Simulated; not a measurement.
# Run report: EuSn, single-point calculation

System: EuSn (4 atoms in the cell).
Method: DFT, LDA, all-electron LAPW, scalar-relativistic, spin-polarised.

The structure derives from a Materials Project entry. It belongs to a series of runs on one base structure; here: parallel moments, LAPW. Figures and captions count atoms from 1; the log counts them from 0 in places.

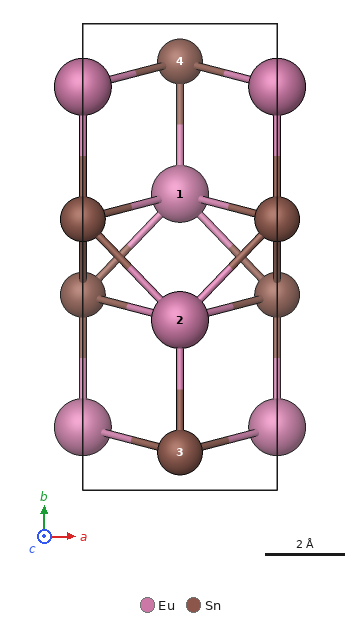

Fig. 1: The input geometry (ball-and-stick view of the cell 2 times as large as that of the calculation, set on its symmetry axes, along the c axis; atoms are numbered from 1 in the order of the input). Near neighbours in the crystal (not all of them lie inside the picture): Eu has 7 Sn at 3.36 to 3.55 Å; Sn has 7 Eu at 3.36 to 3.55 Å and 2 Sn at 2.94 Å.

## Input file
```yaml
crystal:
  lattice:
    - [2.4652846064, -5.9210169305, 0.0]
    - [2.4652846064, 5.9210169305, 0.0]
    - [0.0, 0.0, 4.45639327]
  atoms:
    - { symbol: Eu, position: [0.86476773, 0.13523227, 0.25], spin: 7.0 }
    - { symbol: Eu, position: [0.13523227, 0.86476773, 0.75], spin: 7.0 }
    - { symbol: Sn, position: [0.41906496, 0.58093504, 0.75] }
    - { symbol: Sn, position: [0.58093504, 0.41906496, 0.25] }
magnetization:
  spin_polarized: true
kpoints:
  mp_grid: { grid: [7, 7, 7] }
scf:
  occupations: { method: fermi_dirac, width: 0.1 }
hamiltonian:
  xc: lda
  pseudopotentials: { kind: all_electron, lapw: { basis_error: 0.001 } }
output:
  forces: true
  stress: true
  eigenvalues: true
  populations: true
```

Hardware: 2 threads of Arm Neoverse V2, 24 GiB of memory available, shared host.

Launch command:
```bash
dft run input.yaml --threads 2 --pin off --max-ram 6144MiB --backend cpu --events-out ev --progress --plain --runs-dir out
```

## Output
```
Eu: projections on atomic orbitals take those of the free atom 1s2 2s2 2p6 3s2 3p6 3d10 4s2 4p6 4d10 4f7 5s2 5p6 5d0 6s2, of charge +0.00 (hamiltonian.pseudopotentials.projection_atoms)
Sn: projections on atomic orbitals take those of the free atom 1s2 2s2 2p6 3s2 3p6 3d10 4s2 4p6 4d10 5s2 5p2, of charge +0.00 (hamiltonian.pseudopotentials.projection_atoms)
LAPW: plane waves up to 7.734 Å⁻¹, error target 1.0e-3 eV per atom; small_component_spin mean_spin; Sn in spheres of 1.470 Å, 22 of its electrons in bands, Dirac shells []; Eu in spheres of 1.659 Å, 33 of its electrons in bands, Dirac shells [] (how accurate: hamiltonian.pseudopotentials.lapw.basis_error, Limitations)
Engine: dft, aarch64-unknown-linux-gnu
Pseudopotentials: kind: all_electron
Pseudopotential: Eu, LAPW, valence charge 33, lapw/all_electron/scalar/gaussian/Eu, Koelling and Harmon's equation, gaussian nucleus
Pseudopotential: Sn, LAPW, valence charge 22, lapw/all_electron/scalar/gaussian/Sn, Koelling and Harmon's equation, gaussian nucleus
Functional definition: SPW92
  exchange = slater_x
  correlation = pw_c
Crystal: 4 atoms, lattice volume = 130.100 Å³
Basis set: ecut = 227.86648578162948 eV, 1011 PW (Γ), FFT grids on a1+a2, a2, a3, exchange–correlation at level 2
Bands: 75, of which v1, the nominal top of the filled ones, is band 55 counted from 1 (54 counted from 0)
Symmetry: 8 space group operations
Space group: Cmcm (ITA 63), of the structure as read, at distance tolerance 5.1e-5 Å
Magnetic group: BNS 63.457 (UNI 555), of the structure as read, at distance tolerance 5.1e-5 Å
k-points: 64 of 343
Non-local potential: Eu, projectors of the file, none
Non-local potential: Sn, projectors of the file, none
Initial density: superposition of atomic densities (chi_scale 0.1, normalization cell)
Starting moments: Σ|m| = 14 μB on 2 of 4 sites
Initial wavefunctions: plane waves of lowest kinetic energy (no species holds an atomic orbital)
Functional: x = slater, c = lda
iter 1 solved again at ethr=8.12e-4 eV; its pass at ethr=1.00e-1 eV (dr2=8.93e-1 eV) is discarded
SCF iter   1: F=—  HF=-925634.162119 eV  |F-HF|=—  |Δ(HF+E_count)|=         —  Δρ=7.53e-3 (↑6.88e-3 ↓7.53e-3)  dr2=8.94e-1  dr2_m=2.14e-3  M=14.068 μB ∫|m|=14.138 μB  β_m=0.30  ethr=8.12e-4  ⟨swp⟩=2.0  Hψ=58112  notcnv=0
Mixer restart at iter 1: flushing history
preconditioner: auto → Kerker (q_TF=auto, 2.653 Å⁻¹)  [metal: Δε(μ)=0.008 eV  Ē_g=15.705 eV  σ=0.100 eV  W_gap=0.02  n_scr=40 (ndim 8)  ℏωp=24.8 eV  f_vac=0.014  D(μ)=2.87/eV (n_scr^D=20)]
spin=Collinear: Kerker preconditioning applied to the charge; magnetization (m = ρ↑ − ρ↓) channel mixes plain (no charge-response kernel on spin).
SCF iter   2: F=—  HF=-925634.214297 eV  |F-HF|=—  |Δ(HF+E_count)|=   5.22e-2  Δρ=6.49e-3 (↑6.04e-3 ↓6.49e-3)  dr2=7.41e-1  dr2_m=1.43e-3  M=14.055 μB ∫|m|=14.130 μB  β_m=0.64  ethr=8.12e-4  ⟨swp⟩=2.0  Hψ=27848  notcnv=0
SCF iter   3: F=—  HF=-925634.171379 eV  |F-HF|=—  |Δ(HF+E_count)|=   4.29e-2  Δρ=3.03e-3 (↑2.82e-3 ↓3.03e-3)  dr2=1.94e-1  dr2_m=1.65e-4  M=14.069 μB ∫|m|=14.158 μB  β_m=0.62  ethr=6.74e-4  ⟨swp⟩=2.0  Hψ=26861  notcnv=0
SCF iter   4: F=—  HF=-925634.132333 eV  |F-HF|=—  |Δ(HF+E_count)|=   3.90e-2  Δρ=1.30e-3 (↑9.46e-4 ↓1.30e-3)  dr2=2.76e-2  dr2_m=1.71e-4  M=14.108 μB ∫|m|=14.207 μB  β_m=0.72  ethr=1.76e-4  ⟨swp⟩=2.0  Hψ=27932  notcnv=0
SCF iter   5: F=—  HF=-925634.140799 eV  |F-HF|=—  |Δ(HF+E_count)|=         —  Δρ=1.13e-3 (↑1.13e-3 ↓9.73e-4)  dr2=2.54e-2  dr2_m=4.88e-5  M=14.095 μB ∫|m|=14.191 μB  β_m=0.58  ethr=2.50e-5  ⟨swp⟩=2.0  Hψ=27434  notcnv=0
the basis was enlarged: its passes take 375.3 KiB over the memory plan, 2 of 2 planned eigensolver slots
iter 6 solved again at ethr=7.21e-7 eV; its pass at ethr=2.30e-5 eV (dr2=7.93e-4 eV) is discarded
SCF iter   6: F=—  HF=-925634.126283 eV  |F-HF|=—  |Δ(HF+E_count)|=   1.45e-2  Δρ=3.45e-4 (↑2.86e-4 ↓3.45e-4)  dr2=7.93e-4  dr2_m=1.08e-5  M=14.127 μB ∫|m|=14.227 μB  β_m=0.65  ethr=7.21e-7  ⟨swp⟩=2.0  Hψ=45405  notcnv=0
SCF iter   7: F=—  HF=-925634.126872 eV  |F-HF|=—  |Δ(HF+E_count)|=   5.90e-4  Δρ=1.83e-4 (↑1.82e-4 ↓1.83e-4)  dr2=1.93e-4  dr2_m=6.71e-6  M=14.133 μB ∫|m|=14.233 μB  β_m=0.79  ethr=7.21e-7  ⟨swp⟩=2.0  Hψ=27430  notcnv=0
SCF iter   8: F=—  HF=-925634.127716 eV  |F-HF|=—  |Δ(HF+E_count)|=   8.44e-4  Δρ=7.90e-5 (↑7.90e-5 ↓6.29e-5)  dr2=4.07e-5  dr2_m=1.71e-6  M=14.136 μB ∫|m|=14.236 μB  β_m=0.90  ethr=1.76e-7  ⟨swp⟩=2.6  Hψ=28136  notcnv=0
SCF iter   9: F=—  HF=-925634.128024 eV  |F-HF|=—  |Δ(HF+E_count)|=   3.08e-4  Δρ=4.29e-5 (↑4.29e-5 ↓1.77e-5)  dr2=1.19e-5  dr2_m=2.59e-7  M=14.139 μB ∫|m|=14.239 μB  β_m=0.91  ethr=3.70e-8  ⟨swp⟩=3.0  Hψ=28672  notcnv=0
SCF iter  10: F=—  HF=-925634.128041 eV  |F-HF|=—  |Δ(HF+E_count)|=   1.65e-5  Δρ=2.91e-5 (↑2.91e-5 ↓1.35e-5)  dr2=5.92e-6  dr2_m=9.85e-8  M=14.139 μB ∫|m|=14.239 μB  β_m=0.95  ethr=1.08e-8  ⟨swp⟩=2.1  Hψ=27450  notcnv=0
SCF iter  11: F=—  HF=-925634.128049 eV  |F-HF|=—  |Δ(HF+E_count)|=   8.15e-6  Δρ=1.60e-5 (↑1.60e-5 ↓9.53e-6)  dr2=2.52e-6  dr2_m=1.88e-8  M=14.140 μB ∫|m|=14.239 μB  β_m=0.85  ethr=5.38e-9  ⟨swp⟩=2.0  Hψ=27430  notcnv=0
SCF iter  12: F=—  HF=-925634.128049 eV  |F-HF|=—  |Δ(HF+E_count)|=   3.81e-7  Δρ=4.64e-6 (↑3.90e-6 ↓4.64e-6)  dr2=1.57e-7  dr2_m=2.26e-9  M=14.140 μB ∫|m|=14.239 μB  β_m=0.93  ethr=2.29e-9  ⟨swp⟩=2.0  Hψ=27430  notcnv=0
SCF iter  13: F=—  HF=-925634.128050 eV  |F-HF|=—  |Δ(HF+E_count)|=   1.37e-7  Δρ=2.51e-6 (↑2.15e-6 ↓2.51e-6)  dr2=9.38e-8  dr2_m=1.50e-10  M=14.140 μB ∫|m|=14.239 μB  β_m=0.85  ethr=1.43e-10  ⟨swp⟩=2.0  Hψ=27432  notcnv=0
SCF iter  14: F=—  HF=-925634.128049 eV  |F-HF|=—  |Δ(HF+E_count)|=   4.04e-8  Δρ=1.19e-6 (↑1.19e-6 ↓8.19e-7)  dr2=1.54e-8  dr2_m=7.98e-11  M=14.140 μB ∫|m|=14.239 μB  β_m=0.69  ethr=8.52e-11  ⟨swp⟩=2.1  Hψ=27443  notcnv=0
SCF iter  15: F=—  HF=-925634.128049 eV  |F-HF|=—  |Δ(HF+E_count)|=   4.42e-9  Δρ=4.44e-7 (↑4.44e-7 ↓4.24e-7)  dr2=3.39e-9  dr2_m=1.26e-11  M=14.140 μB ∫|m|=14.239 μB  β_m=0.71  ethr=1.40e-11  ⟨swp⟩=2.0  Hψ=27430  notcnv=0
SCF iter  16: F=—  HF=-925634.128049 eV  |F-HF|=—  |Δ(HF+E_count)|=   5.70e-9  Δρ=1.24e-6 (↑1.24e-6 ↓3.37e-7)  dr2=4.43e-9  dr2_m=5.33e-10  M=14.140 μB ∫|m|=14.239 μB  β_m=0.82  ethr=1.20e-11 (applied; sched 3.08e-12)  ⟨swp⟩=2.0  Hψ=27430  notcnv=0
SCF iter  17: F=-925634.128049 eV  HF=-925634.128049 eV  |F-HF|=1.16e-10  |Δ(HF+E_count)|=   5.59e-9  Δρ=1.85e-7 (↑1.85e-7 ↓1.09e-7)  dr2=9.80e-11  dr2_m=1.01e-11  M=14.140 μB ∫|m|=14.239 μB  ethr=1.20e-11 (applied; sched 3.08e-12)  ⟨swp⟩=2.0  Hψ=27430  notcnv=0
SCF 1 converged in 17 iterations: F = -925634.128049 eV  dr2 = 9.80e-11
```

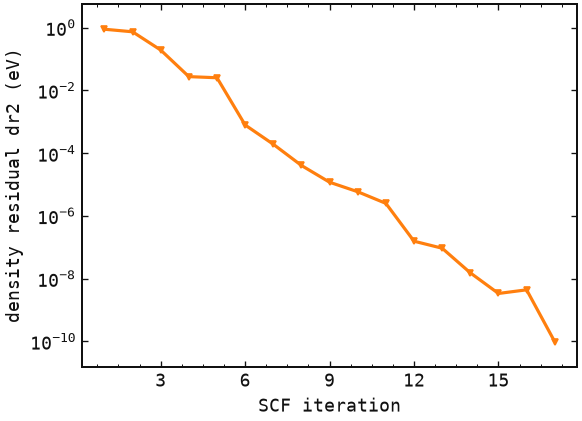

Fig. 2: Convergence of the self-consistent field: density residual dr2 against the SCF iteration. The residual falls almost steadily, with no more than small rises.

```
SCF converged after 17 iterations
Magnetization: 14.1396 μB (62.0698 up, 47.9302 down)
Absolute magnetization: 14.2393 μB (∫|ρ↑−ρ↓|)
Spin contamination: 0.0420 ħ² per cell (⟨S²⟩ above its minimum at these occupations)
Per-site moments (μB) at R_I (Å): [(6.870028326821995, 1.6589436332072378), (6.870028326821995, 1.6589436332072378), (-0.014653412065136706, 1.4696304209234234), (-0.014653412065136706, 1.4696304209234234)]
Free energy (F): -925634.128049 eV
Harris-Foulkes:  -925634.128049 eV  (|F-HF|=1.16e-10)
Internal energy: -925633.943420 eV  (E = F + TS)
E sigma→0 (E₀):  -925634.035735 eV
Entropy (-TS):   -0.184630 eV (-46.157 meV/atom)
Fermi energy:    12.356841 eV
--- Per-component energies (eV) ---
  E_band       = -6648.852215
  E_kinetic    = 992330.065021
  E_xc         = -21540.591556
  E_electrostatic = -1896423.416885  (all electrons and nuclei)
  E_smearing   = -0.184630  (= −TS)
  E_closure    = 0.000000  (closes the sum)
  E_atoms      = -925601.318098  (free atoms, spherical and without spin; not in F)
  Σ components = -925634.128049   (vs F -925634.128049, Δ=0.00e0)
  Basis errors (estimates in eV, not in F): energy 2.4e-4 per atom: plane waves 1.8e-4 (9.9e-5 summed), levels above the bands 2.1e-26, relativity 4.6e-8, radial functions 5.6e-5, core shells 7.9e-8; eigenvalues (radial functions only) 7.8e-7; not estimated: angular momenta, meshes, grids; target (lapw.basis_error) 1.0e-3; muffin-tin radii Sn 1.470 Å, Eu 1.659 Å
--- Forces (eV/Å), atoms counted from 1 ---
  atom   1  Eu     0.00000000    -0.07505759     0.00000000
  atom   2  Eu    -0.00000000     0.07505759     0.00000000
  atom   3  Sn     0.00000000     0.09019474     0.00000000
  atom   4  Sn    -0.00000000    -0.09019474     0.00000000
  max |Σ_I F_I| component: 0.00e0 eV/Å
--- Stress (GPa, compression-positive) ---
       -4.515471      -0.000000      -0.000000
       -0.000000      -3.701051       0.000000
       -0.000000       0.000000      -3.881177
  P = ⅓ Tr σ = -4.0326 GPa (-40.326 kbar)
--- Band table (eV; the first three rows and the last of 128) ---
  k-point 0 ↑: bands = ["-243.0060", "-243.0060", "-243.0022", "-243.0022", "-243.0022", "-243.0022", "-120.0456", "-120.0456", "-120.0439", "-120.0439", "-120.0410", "-120.0410", "-120.0409", "-120.0409", "-120.0400", "-120.0400", "-116.1275", "-116.1268", "-72.0778", "-72.0705", "-72.0562", "-72.0509", "-71.9992", "-71.9982", "-28.9592", "-28.9422", "-8.7165", "-8.6150", "-8.5331", "-8.5296", "-8.4812", "-8.4560", "-8.4436", "-8.4320", "-8.3761", "-8.3541", "-7.8591", "-7.7601", "-7.7515", "-7.7476", "-7.6682", "-7.6494", "3.1574", "6.6755", "10.1238", "10.7521", "11.1498", "11.7814", "11.7834", "11.8545", "11.8817", "11.9037", "11.9075", "11.9217", "11.9219", "11.9239", "11.9354", "11.9608", "11.9814", "12.0268", "12.0653", "12.2106", "13.0169", "13.1353", "13.8852", "14.7500", "14.9159", "15.0954", "15.3591", "15.4229", "15.9702", "15.9721", "16.8274", "17.5911", "17.7179"]
  k-point 1 ↑: bands = ["-243.0060", "-243.0060", "-243.0022", "-243.0022", "-243.0022", "-243.0022", "-120.0456", "-120.0456", "-120.0439", "-120.0439", "-120.0410", "-120.0410", "-120.0409", "-120.0409", "-120.0400", "-120.0400", "-116.1275", "-116.1268", "-72.0776", "-72.0710", "-72.0557", "-72.0511", "-71.9991", "-71.9983", "-28.9580", "-28.9428", "-8.7080", "-8.6034", "-8.5475", "-8.5379", "-8.4939", "-8.4646", "-8.4325", "-8.4299", "-8.3796", "-8.3599", "-7.8494", "-7.7572", "-7.7465", "-7.7384", "-7.6765", "-7.6652", "3.3252", "6.6522", "10.2214", "10.2679", "10.7325", "11.7477", "11.8167", "11.8293", "11.8852", "11.8987", "11.9066", "11.9078", "11.9290", "11.9359", "11.9430", "11.9495", "11.9622", "11.9690", "12.0117", "12.6952", "12.9057", "12.9501", "13.7471", "14.2481", "15.0359", "15.2966", "15.4744", "15.5094", "16.5671", "16.7990", "16.8048", "17.5943", "17.8293"]
  k-point 2 ↑: bands = ["-243.0060", "-243.0060", "-243.0022", "-243.0022", "-243.0022", "-243.0022", "-120.0456", "-120.0456", "-120.0439", "-120.0439", "-120.0410", "-120.0410", "-120.0409", "-120.0409", "-120.0400", "-120.0400", "-116.1274", "-116.1269", "-72.0768", "-72.0723", "-72.0547", "-72.0516", "-71.9990", "-71.9984", "-28.9549", "-28.9444", "-8.6825", "-8.5739", "-8.5728", "-8.5574", "-8.5284", "-8.4841", "-8.4267", "-8.4134", "-8.3875", "-8.3742", "-7.8223", "-7.7670", "-7.7184", "-7.7172", "-7.7025", "-7.7003", "3.8150", "6.3418", "9.4507", "10.5910", "10.7233", "11.5438", "11.6376", "11.8494", "11.8869", "11.8917", "11.8967", "11.9144", "11.9370", "11.9398", "11.9454", "11.9520", "11.9595", "11.9603", "11.9809", "12.1457", "12.3197", "12.8225", "13.9502", "14.2674", "15.3707", "15.6033", "15.7321", "15.8642", "16.9520", "17.4895", "17.6828", "17.7568", "18.0545"]
  k-point 63 ↓: bands = ["-237.6907", "-237.6907", "-237.6833", "-237.6833", "-237.6814", "-237.6814", "-116.1274", "-116.1272", "-114.8131", "-114.8131", "-114.8097", "-114.8097", "-114.8077", "-114.8077", "-114.8049", "-114.8049", "-114.8036", "-114.8036", "-72.0751", "-72.0735", "-72.0542", "-72.0531", "-72.0011", "-72.0009", "-26.0543", "-26.0525", "-8.6433", "-8.5976", "-8.5407", "-8.5374", "-8.5290", "-8.4978", "-8.4200", "-8.4154", "-8.3832", "-8.3803", "-5.7370", "-5.7228", "-5.5702", "-5.5453", "-5.4693", "-5.4540", "4.9058", "5.8008", "8.9863", "9.7809", "11.4134", "11.7630", "13.0611", "13.4743", "14.7281", "14.8677", "15.1854", "15.2742", "15.8683", "16.1124", "16.3694", "16.3816", "16.4111", "16.4267", "16.4567", "16.4612", "16.4692", "16.4717", "16.5423", "16.6036", "16.6252", "16.7480", "16.9141", "17.1297", "17.3608", "17.9242", "19.2494", "19.7007", "20.1235"]
--- Löwdin populations: 4 sites ---
  site symbol       q [e]    m [muB]
     0     Eu     62.8117     7.0779
     1     Eu     62.8117     7.0779
     2     Sn     50.1555    -0.0185
     3     Sn     50.1555    -0.0185
  spilling = 0.000290 (of n_electrons = 226.000000)
```

## File populations.tsv
```
# site	symbol	l	j	q_up	q_dn
# orbitals = lowdin
# n_electrons = 226.000000
# spilling = 0.000290
# projection_atom_Eu: 1s2 2s2 2p6 3s2 3p6 3d10 4s2 4p6 4d10 4f7 5s2 5p6 5d0 6s2
# projection_atom_Sn: 1s2 2s2 2p6 3s2 3p6 3d10 4s2 4p6 4d10 5s2 5p2
0	Eu	0_1S	-	1.000000	1.000000
0	Eu	0_2S	-	0.999991	0.999991
0	Eu	0_3S	-	0.999888	0.999886
0	Eu	0_4S	-	0.998785	0.998771
0	Eu	0_5S	-	0.977944	0.980841
0	Eu	0_6S	-	0.232417	0.203496
0	Eu	1_2P	-	3.000000	3.000000
0	Eu	1_3P	-	2.999993	2.999997
0	Eu	1_4P	-	2.999931	2.999919
0	Eu	1_5P	-	2.989656	2.982392
0	Eu	2_3D	-	4.999993	4.999999
0	Eu	2_4D	-	4.999955	4.999958
0	Eu	2_5D	-	0.958981	0.685787
0	Eu	3_4F	-	6.787274	0.015857
1	Eu	0_1S	-	1.000000	1.000000
1	Eu	0_2S	-	0.999991	0.999991
1	Eu	0_3S	-	0.999888	0.999886
1	Eu	0_4S	-	0.998785	0.998771
1	Eu	0_5S	-	0.977944	0.980841
1	Eu	0_6S	-	0.232417	0.203496
1	Eu	1_2P	-	3.000000	3.000000
1	Eu	1_3P	-	2.999993	2.999997
1	Eu	1_4P	-	2.999931	2.999919
1	Eu	1_5P	-	2.989656	2.982392
1	Eu	2_3D	-	4.999993	4.999999
1	Eu	2_4D	-	4.999955	4.999958
1	Eu	2_5D	-	0.958981	0.685787
1	Eu	3_4F	-	6.787274	0.015857
2	Sn	0_1S	-	0.999998	0.999998
2	Sn	0_2S	-	0.999950	0.999949
2	Sn	0_3S	-	0.999227	0.999209
2	Sn	0_4S	-	0.990260	0.990028
2	Sn	0_5S	-	0.677419	0.688680
2	Sn	1_2P	-	2.999999	2.999999
2	Sn	1_3P	-	2.999957	2.999956
2	Sn	1_4P	-	2.996770	2.996646
2	Sn	1_5P	-	1.410957	1.419410
2	Sn	2_3D	-	4.999993	4.999993
2	Sn	2_4D	-	4.993957	4.993128
3	Sn	0_1S	-	0.999998	0.999998
3	Sn	0_2S	-	0.999950	0.999949
3	Sn	0_3S	-	0.999227	0.999209
3	Sn	0_4S	-	0.990260	0.990028
3	Sn	0_5S	-	0.677419	0.688680
3	Sn	1_2P	-	2.999999	2.999999
3	Sn	1_3P	-	2.999957	2.999956
3	Sn	1_4P	-	2.996770	2.996646
3	Sn	1_5P	-	1.410957	1.419410
3	Sn	2_3D	-	4.999993	4.999993
3	Sn	2_4D	-	4.993957	4.993128
```

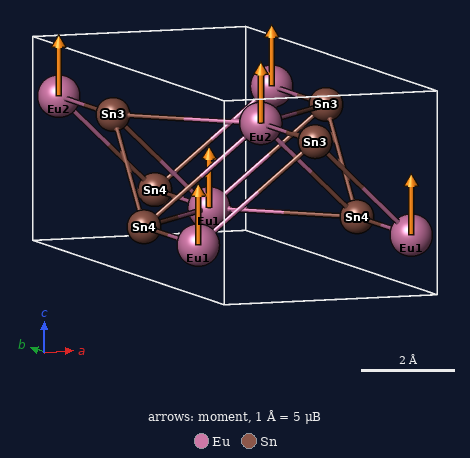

Fig. 3: Magnetic moments of the sites as orange arrows (ball-and-stick view of the cell 2 times as large as that of the calculation, set on its symmetry axes, seen slightly off an axis; atoms are numbered from 1 in the order of the input); small moments hardly show. The run is collinear, so the axis drawn is arbitrary. Site moments: Eu1, Eu2 (6.87 μB). They are counted near the atoms and needn't add up to the moment of the cell.

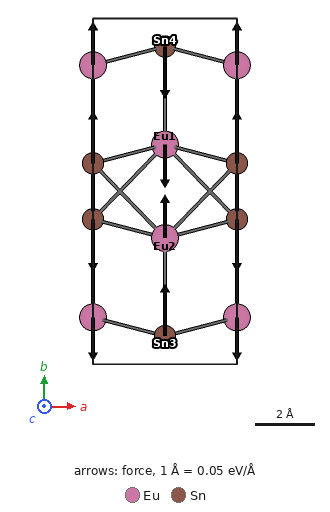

Fig. 4: Forces on the atoms as black arrows (ball-and-stick view of the cell 2 times as large as that of the calculation, set on its symmetry axes, along the c axis; atoms are numbered from 1 in the order of the input). The largest act on Sn3, Sn4 (0.09 eV/Å); Eu1, Eu2 (0.08 eV/Å). The geometry is not a stationary point of this energy.

## Key numbers

| quantity | value |
| --- | --- |
| outcome | converged |
| space group (tolerance 0.01 Å) | Cmcm (63) |
| electrons in bands (core shells apart) | 110 |
| free energy | −925634.1280 eV |
| Fermi energy | 12.357 eV |
| net moment of the cell | 14.14 μB |
| integrated absolute moment | 14.24 μB |
| pressure | −4.03 GPa |
| largest force (length of the vector) | 0.090 eV/Å |
| wall time | 2.7 min (CPU time 5.4 min) |
| peak memory | 1.4 GiB |
